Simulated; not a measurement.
# LiNbO2: what the fields show

```xyz
16
Lattice="2.9183 0.0000 0.0000 0.0000 5.0546 0.0000 0.0000 0.0000 10.3941" Properties=species:S:1:pos:R:3 pbc="T T T"
Li    1.4591    2.3161    0.0000
Li    0.0000    4.8434    0.0000
Li    0.0000    0.2112    5.1970
Li    1.4591    2.7385    5.1970
Nb    0.0000    1.6848    7.7955
Nb    1.4591    4.2121    7.7955
Nb    1.4591    0.8424    2.5985
Nb    0.0000    3.3697    2.5985
O     0.0000    1.6706    1.2702
O     1.4591    4.1979    1.2702
O     1.4591    0.8567    6.4672
O     0.0000    3.3840    6.4672
O     0.0000    1.6992    3.9269
O     1.4591    4.2264    3.9269
O     1.4591    0.8281    9.1239
O     0.0000    3.3554    9.1239
```

Space group Cmc2₁; a point of a scan over the structure, not its minimum; changed on purpose from its base cell (mode 8 frozen in at -0.208 Å, equal normal strain along x, y and z +0.0167); not relaxed (largest force 0.7 eV/Å); computed pressure about −11 GPa in this cell; PAW files of the earlier set (soft_1).

Theory: DFT LDA, scalar-relativistic, plane waves, PAW.

In a PAW calculation such maps are meaningful between the atoms, not at the nuclei.

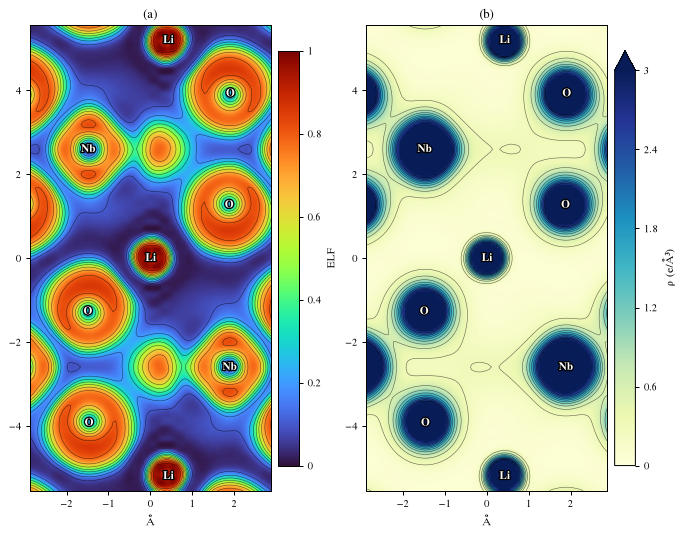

Figure 1. (a) electron localisation function; (b) valence electron density on the (100) plane of the conventional cell.

> What do the fields say about this system?

- Atoms in the plane: Li, Nb and O.
- Li–O (1.96 Å): ρ at the midpoint is about 0.36 e/Å³; the ELF peaks at about 0.85 in the valence shell of O, 0.6 Å from its nucleus, and falls to about 0.05 next to Li; an ionic contact with no shared pair.
- Between the atoms the lowest density in this plane is 0.05 e/Å³.
- The ELF has a maximum of about 0.80 in the space between the atoms, on no atom or two-centre bond.
- The features right at Li and Nb lie inside the PAW spheres, where the map follows smoothed inner orbitals and isn't to be read closely.

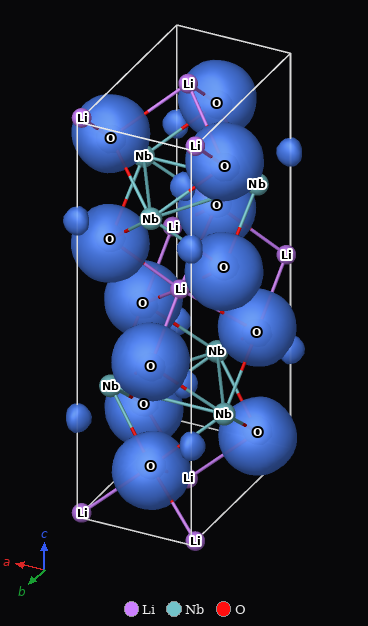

Figure 2. Isosurface of the electron localisation function at 0.65 (blue), seen at an oblique angle. Core shells and regions of very low density are left out. Sticks mark near contacts.

> Identify the bonds, lone pairs and shells in this picture.

The surface consists of eight regions wrapped around O (the valence shell of each) and four pockets between the atoms, centred on no nucleus (multi-centre or interstitial), counted in one cell of 16 atoms. Any copies at cell faces, edges or corners count once.


 Nb–O (2.13 Å): the ELF peaks at about 0.80 in the valence shell of O, 0.6 Å from its nucleus, and drops to about 0.20 between the two atoms: no localised pair shows between them.

> Does the calculation make it a metal, or give it a gap?

It is gapped, with a Kohn–Sham gap of 1.6 eV on the k-point mesh (the band edges may lie off the mesh, which would make the gap smaller).

Run time: the LDA single point behind this (8 atoms in its input) took 47 s of wall time on 2 threads of Arm Neoverse N1, with a peak memory of 0.58 GiB. The command was `dft run input.yaml --threads 2 --pin off --max-ram 4096MiB --backend cpu --events-out ev --progress --plain --runs-dir out`. The host was shared, and the program was a development build.
